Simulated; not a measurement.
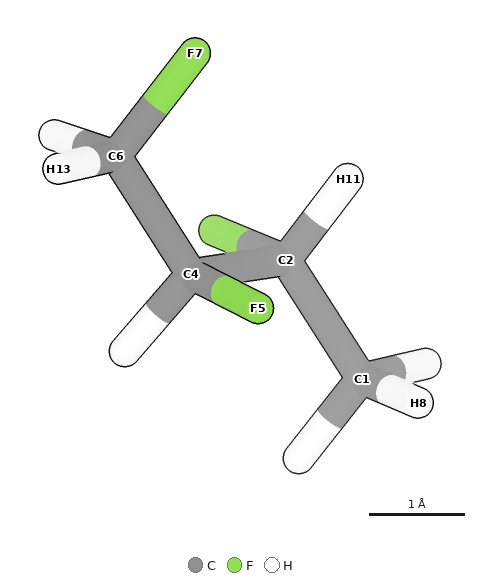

Fig. 1: The input geometry (stick view, seen at a tilt; atoms are numbered from 1 in the order of the input).

## Molecular dynamics of C$_{4}$H$_{7}$F$_{3}$ (part 1 of 2)

- system: C$_{4}$H$_{7}$F$_{3}$
- method: UKS BLYP-d3bj/def2-SVP

The geometry comes from this level: PBE0-D4/def2-TZVP. Figures and captions count atoms from 1; the log counts them from 0 in places.

### The input
```yaml
crystal:
  periodic: [false, false, false]
  atoms:
    - {symbol: C, position_ang: [-1.841994, 0.558972, -0.255470]}
    - {symbol: C, position_ang: [-0.518932, 0.353109, 0.428167]}
    - {symbol: F, position_ang: [-0.702121, -0.428788, 1.564414]}
    - {symbol: C, position_ang: [0.494868, -0.383896, -0.433817]}
    - {symbol: F, position_ang: [0.672068, 0.336684, -1.601007]}
    - {symbol: C, position_ang: [1.824712, -0.585079, 0.239588]}
    - {symbol: F, position_ang: [2.333483, 0.614457, 0.688914]}
    - {symbol: H, position_ang: [-1.709084, 1.170432, -1.148853]}
    - {symbol: H, position_ang: [-2.534543, 1.068111, 0.416056]}
    - {symbol: H, position_ang: [-2.277192, -0.399575, -0.547735]}
    - {symbol: H, position_ang: [-0.088256, 1.303748, 0.755614]}
    - {symbol: H, position_ang: [0.092160, -1.369473, -0.701378]}
    - {symbol: H, position_ang: [2.537555, -1.013041, -0.470589]}
    - {symbol: H, position_ang: [1.704373, -1.254860, 1.094999]}
basis:
  gaussian: {orbitals: def2-SVP}
magnetization: {spin_polarized: true, initial_magnetization: 0}
hamiltonian: {xc: {name: BLYP}, dispersion: d3bj}
md: {timestep: 2 fs, n_steps: 50, ensemble: nvt_nose_hoover, temperature: 1500, initial_velocities: maxwell_boltzmann, seed: 776}
```

Launch command:
```bash
dft run in.yaml --threads 4 --pin off --events-out ev --progress --plain --max-ram 11315MiB
```

### Output
```
Functional definition: BLYP
  name "BLYP"
  cite "Becke, Phys. Rev. A 38, 3098 (1988) doi:10.1103/PhysRevA.38.3098"
  cite "Lee, Yang & Parr, Phys. Rev. B 37, 785 (1988) doi:10.1103/PhysRevB.37.785"
  parameter beta = 0.0042
  parameter a = 0.04918
  parameter b = 0.132
  parameter c = 0.2533
  parameter d = 0.349
  exchange = b88_x(beta = beta)
  correlation = lyp_c(a = a, b = b, c = c, d = d)
1482 factors; their error is unknown
mean field evaluation 1: about -12391.0598 eV, gradient 4.3e1 eV
mean field evaluation 2: about -12384.7741 eV, gradient 5.4e1 eV
mean field evaluation 4: about -12399.9220 eV, gradient 3.5e0 eV
mean field evaluation 8: about -12399.9577 eV, gradient 4.1e-2 eV
mean field evaluation 16: about -12399.8652 eV, gradient 2.9e-4 eV
mean field -12399.86517730 eV, -455.6866403354 hartree, gradient 2.3e-5 eV, S^2 0.000000; 0 other end points of the search recorded, 0 dependent functions left out
the calculation of the forces begins
reference -12399.86546998 eV, -455.6866510909 hartree; 29, 29 occupied and 104, 104 virtual orbitals, 1482 factors
md step     0: t =     0.00 fs  T =  1500.0 K  F+E_penalty+E_count = -12400.40951309 eV  E_kin = 2.326680 eV  conserved = -12398.08283311 eV  (31 SCF iters)
these checks for a lower state are left out or cut short: starts, cluster_reference, orbital_swaps, neighbouring_geometries, increment
1482 factors; their error is unknown
mean field -12399.46803537 eV, -455.6720456385 hartree, gradient 6.8e-6 eV, S^2 0.000000; 0 other end points of the search recorded, 0 dependent functions left out
the calculation of the forces begins
reference -12399.46832636 eV, -455.6720563323 hartree; 29, 29 occupied and 104, 104 virtual orbitals, 1482 factors
md step     1: t =     2.00 fs  T =  1273.5 K  F+E_penalty+E_count = -12400.01495110 eV  E_kin = 1.975335 eV  conserved = -12398.03964557 eV  (30 SCF iters, 5 dispersion substeps)
[... from here on the SCF iterations and repeated set-up lines of each step are left out, up to the last step ...]
md step     2: t =     4.00 fs  T =   843.4 K  F+E_penalty+E_count = -12399.30312087 eV  E_kin = 1.308266 eV  conserved = -12397.99511097 eV  (31 SCF iters, 5 dispersion substeps)
md step     3: t =     6.00 fs  T =   613.2 K  F+E_penalty+E_count = -12398.96219663 eV  E_kin = 0.951092 eV  conserved = -12398.01189124 eV  (32 SCF iters, 5 dispersion substeps)
md step     4: t =     8.00 fs  T =   518.4 K  F+E_penalty+E_count = -12398.79654528 eV  E_kin = 0.804039 eV  conserved = -12397.99411929 eV  (31 SCF iters, 5 dispersion substeps)
md step     5: t =    10.00 fs  T =   702.8 K  F+E_penalty+E_count = -12399.12101805 eV  E_kin = 1.090061 eV  conserved = -12398.03396791 eV  (30 SCF iters, 5 dispersion substeps)
md step     6: t =    12.00 fs  T =   912.2 K  F+E_penalty+E_count = -12399.46656689 eV  E_kin = 1.414951 eV  conserved = -12398.05700324 eV  (30 SCF iters, 5 dispersion substeps)
md step     7: t =    14.00 fs  T =   851.3 K  F+E_penalty+E_count = -12399.33532296 eV  E_kin = 1.320492 eV  conserved = -12398.02325224 eV  (31 SCF iters, 5 dispersion substeps)
md step     8: t =    16.00 fs  T =   808.5 K  F+E_penalty+E_count = -12399.26357953 eV  E_kin = 1.254083 eV  conserved = -12398.02122744 eV  (31 SCF iters, 5 dispersion substeps)
md step     9: t =    18.00 fs  T =   742.1 K  F+E_penalty+E_count = -12399.19986145 eV  E_kin = 1.151065 eV  conserved = -12398.06407135 eV  (33 SCF iters, 5 dispersion substeps)
md step    10: t =    20.00 fs  T =   613.8 K  F+E_penalty+E_count = -12398.90155768 eV  E_kin = 0.952060 eV  conserved = -12397.96830564 eV  (32 SCF iters, 5 dispersion substeps)
md step    11: t =    22.00 fs  T =   680.4 K  F+E_penalty+E_count = -12399.06589986 eV  E_kin = 1.055330 eV  conserved = -12398.03324162 eV  (32 SCF iters, 5 dispersion substeps)
md step    12: t =    24.00 fs  T =   630.4 K  F+E_penalty+E_count = -12398.94692532 eV  E_kin = 0.977828 eV  conserved = -12397.99614127 eV  (31 SCF iters, 5 dispersion substeps)
md step    13: t =    26.00 fs  T =   681.6 K  F+E_penalty+E_count = -12399.01864417 eV  E_kin = 1.057201 eV  conserved = -12397.99335640 eV  (31 SCF iters, 5 dispersion substeps)
md step    14: t =    28.00 fs  T =   798.4 K  F+E_penalty+E_count = -12399.24612489 eV  E_kin = 1.238338 eV  conserved = -12398.04571848 eV  (32 SCF iters, 5 dispersion substeps)
md step    15: t =    30.00 fs  T =   743.8 K  F+E_penalty+E_count = -12399.06208976 eV  E_kin = 1.153710 eV  conserved = -12397.95305983 eV  (33 SCF iters, 5 dispersion substeps)
md step    16: t =    32.00 fs  T =   783.8 K  F+E_penalty+E_count = -12399.21020430 eV  E_kin = 1.215824 eV  conserved = -12398.04625644 eV  (33 SCF iters, 5 dispersion substeps)
md step    17: t =    34.00 fs  T =   681.6 K  F+E_penalty+E_count = -12398.99290437 eV  E_kin = 1.057213 eV  conserved = -12397.99493963 eV  (33 SCF iters, 5 dispersion substeps)
md step    18: t =    36.00 fs  T =   634.3 K  F+E_penalty+E_count = -12398.90508823 eV  E_kin = 0.983859 eV  conserved = -12397.98757496 eV  (32 SCF iters, 5 dispersion substeps)
md step    19: t =    38.00 fs  T =   739.5 K  F+E_penalty+E_count = -12399.09205155 eV  E_kin = 1.147092 eV  conserved = -12398.01924764 eV  (33 SCF iters, 5 dispersion substeps)
md step    20: t =    40.00 fs  T =   789.5 K  F+E_penalty+E_count = -12399.12419323 eV  E_kin = 1.224615 eV  conserved = -12397.98322903 eV  (32 SCF iters, 5 dispersion substeps)
md step    21: t =    42.00 fs  T =   982.0 K  F+E_penalty+E_count = -12399.47783281 eV  E_kin = 1.523175 eV  conserved = -12398.04972283 eV  (33 SCF iters, 5 dispersion substeps)
md step    22: t =    44.00 fs  T =  1102.3 K  F+E_penalty+E_count = -12399.63063016 eV  E_kin = 1.709755 eV  conserved = -12398.02987878 eV  (32 SCF iters, 5 dispersion substeps)
md step    23: t =    46.00 fs  T =  1045.5 K  F+E_penalty+E_count = -12399.52222815 eV  E_kin = 1.621699 eV  conserved = -12398.02432572 eV  (32 SCF iters, 5 dispersion substeps)
md step    24: t =    48.00 fs  T =   957.0 K  F+E_penalty+E_count = -12399.36711474 eV  E_kin = 1.484451 eV  conserved = -12398.02068580 eV  (32 SCF iters, 5 dispersion substeps)
md step    25: t =    50.00 fs  T =   817.3 K  F+E_penalty+E_count = -12399.14367653 eV  E_kin = 1.267690 eV  conserved = -12398.02706039 eV  (31 SCF iters, 5 dispersion substeps)
md step    26: t =    52.00 fs  T =   731.7 K  F+E_penalty+E_count = -12398.97680232 eV  E_kin = 1.135009 eV  conserved = -12398.00473380 eV  (30 SCF iters, 5 dispersion substeps)
md step    27: t =    54.00 fs  T =   749.7 K  F+E_penalty+E_count = -12399.01089279 eV  E_kin = 1.162850 eV  conserved = -12398.02283495 eV  (32 SCF iters, 5 dispersion substeps)
md step    28: t =    56.00 fs  T =   713.5 K  F+E_penalty+E_count = -12398.93782002 eV  E_kin = 1.106678 eV  conserved = -12398.01812240 eV  (32 SCF iters, 5 dispersion substeps)
md step    29: t =    58.00 fs  T =   696.8 K  F+E_penalty+E_count = -12398.88544478 eV  E_kin = 1.080830 eV  conserved = -12398.00382206 eV  (33 SCF iters, 5 dispersion substeps)
md step    30: t =    60.00 fs  T =   691.5 K  F+E_penalty+E_count = -12398.90421735 eV  E_kin = 1.072532 eV  conserved = -12398.04340309 eV  (33 SCF iters, 5 dispersion substeps)
md step    31: t =    62.00 fs  T =   573.0 K  F+E_penalty+E_count = -12398.61848912 eV  E_kin = 0.888806 eV  conserved = -12397.95322088 eV  (33 SCF iters, 5 dispersion substeps)
md step    32: t =    64.00 fs  T =   637.3 K  F+E_penalty+E_count = -12398.80397890 eV  E_kin = 0.988590 eV  conserved = -12398.05069600 eV  (32 SCF iters, 5 dispersion substeps)
md step    33: t =    66.00 fs  T =   620.0 K  F+E_penalty+E_count = -12398.71146211 eV  E_kin = 0.961732 eV  conserved = -12397.99769148 eV  (33 SCF iters, 5 dispersion substeps)
md step    34: t =    68.00 fs  T =   665.7 K  F+E_penalty+E_count = -12398.76690280 eV  E_kin = 1.032545 eV  conserved = -12397.99568776 eV  (33 SCF iters, 5 dispersion substeps)
md step    35: t =    70.00 fs  T =   862.0 K  F+E_penalty+E_count = -12399.07762227 eV  E_kin = 1.337039 eV  conserved = -12398.01824904 eV  (32 SCF iters, 5 dispersion substeps)
md step    36: t =    72.00 fs  T =   984.7 K  F+E_penalty+E_count = -12399.25140869 eV  E_kin = 1.527356 eV  conserved = -12398.02184493 eV  (32 SCF iters, 5 dispersion substeps)
md step    37: t =    74.00 fs  T =  1119.3 K  F+E_penalty+E_count = -12399.45677114 eV  E_kin = 1.736127 eV  conserved = -12398.04165069 eV  (32 SCF iters, 5 dispersion substeps)
md step    38: t =    76.00 fs  T =  1212.8 K  F+E_penalty+E_count = -12399.56099346 eV  E_kin = 1.881146 eV  conserved = -12398.02673839 eV  (31 SCF iters, 5 dispersion substeps)
md step    39: t =    78.00 fs  T =  1136.7 K  F+E_penalty+E_count = -12399.40371464 eV  E_kin = 1.763084 eV  conserved = -12398.01364073 eV  (31 SCF iters, 5 dispersion substeps)
md step    40: t =    80.00 fs  T =  1104.9 K  F+E_penalty+E_count = -12399.31769736 eV  E_kin = 1.713804 eV  conserved = -12398.00186234 eV  (33 SCF iters, 5 dispersion substeps)
md step    41: t =    82.00 fs  T =  1115.7 K  F+E_penalty+E_count = -12399.36400196 eV  E_kin = 1.730600 eV  conserved = -12398.05612301 eV  (33 SCF iters, 5 dispersion substeps)
md step    42: t =    84.00 fs  T =   996.0 K  F+E_penalty+E_count = -12399.05626949 eV  E_kin = 1.544853 eV  conserved = -12397.95767844 eV  (32 SCF iters, 5 dispersion substeps)
md step    43: t =    86.00 fs  T =  1044.1 K  F+E_penalty+E_count = -12399.17487331 eV  E_kin = 1.619594 eV  conserved = -12398.02430496 eV  (30 SCF iters, 5 dispersion substeps)
md step    44: t =    88.00 fs  T =  1015.0 K  F+E_penalty+E_count = -12399.10066949 eV  E_kin = 1.574318 eV  conserved = -12398.01832925 eV  (33 SCF iters, 5 dispersion substeps)
md step    45: t =    90.00 fs  T =   958.4 K  F+E_penalty+E_count = -12398.95183794 eV  E_kin = 1.486613 eV  conserved = -12397.97915531 eV  (32 SCF iters, 5 dispersion substeps)
md step    46: t =    92.00 fs  T =  1079.7 K  F+E_penalty+E_count = -12399.16329423 eV  E_kin = 1.674669 eV  conserved = -12398.02515882 eV  (33 SCF iters, 5 dispersion substeps)
md step    47: t =    94.00 fs  T =  1090.3 K  F+E_penalty+E_count = -12399.12846491 eV  E_kin = 1.691142 eV  conserved = -12397.99774952 eV  (33 SCF iters, 5 dispersion substeps)
md step    48: t =    96.00 fs  T =  1087.5 K  F+E_penalty+E_count = -12399.16046524 eV  E_kin = 1.686796 eV  conserved = -12398.05783553 eV  (33 SCF iters, 5 dispersion substeps)
md step    49: t =    98.00 fs  T =   999.9 K  F+E_penalty+E_count = -12398.97467480 eV  E_kin = 1.551005 eV  conserved = -12398.03034361 eV  (32 SCF iters, 5 dispersion substeps)
these checks for a lower state are left out or cut short: starts, cluster_reference, orbital_swaps, neighbouring_geometries, increment
1482 factors; their error is unknown
mean field -12398.06769673 eV, -455.6205841426 hartree, gradient 7.2e-6 eV, S^2 0.000000; 0 other end points of the search recorded, 0 dependent functions left out
the calculation of the forces begins
reference -12398.06800122 eV, -455.6205953326 hartree; 29, 29 occupied and 104, 104 virtual orbitals, 1482 factors
1482 factors; their error is unknown
mean field evaluation 416: about -12398.0155 eV, gradient 5.7e0 eV
mean field -12398.06769673 eV, -455.6205841426 hartree, gradient 1.6e-5 eV, S^2 0.000000; 1 other end points of the search recorded, 0 dependent functions left out
the calculation of the forces begins
reference -12398.06800122 eV, -455.6205953325 hartree; 29, 29 occupied and 104, 104 virtual orbitals, 1482 factors
md step    50: t =   100.00 fs  T =   786.8 K  F+E_penalty+E_count = -12398.59290055 eV  E_kin = 1.220417 eV  conserved = -12397.99825207 eV  (34 SCF iters, 5 dispersion substeps)
```

Time and hardware: the run behind this (14 atoms in its input) took 1.9 min of wall time on 4 threads of Arm Neoverse V2. The host was shared, so the time is rough. The program was a development build.
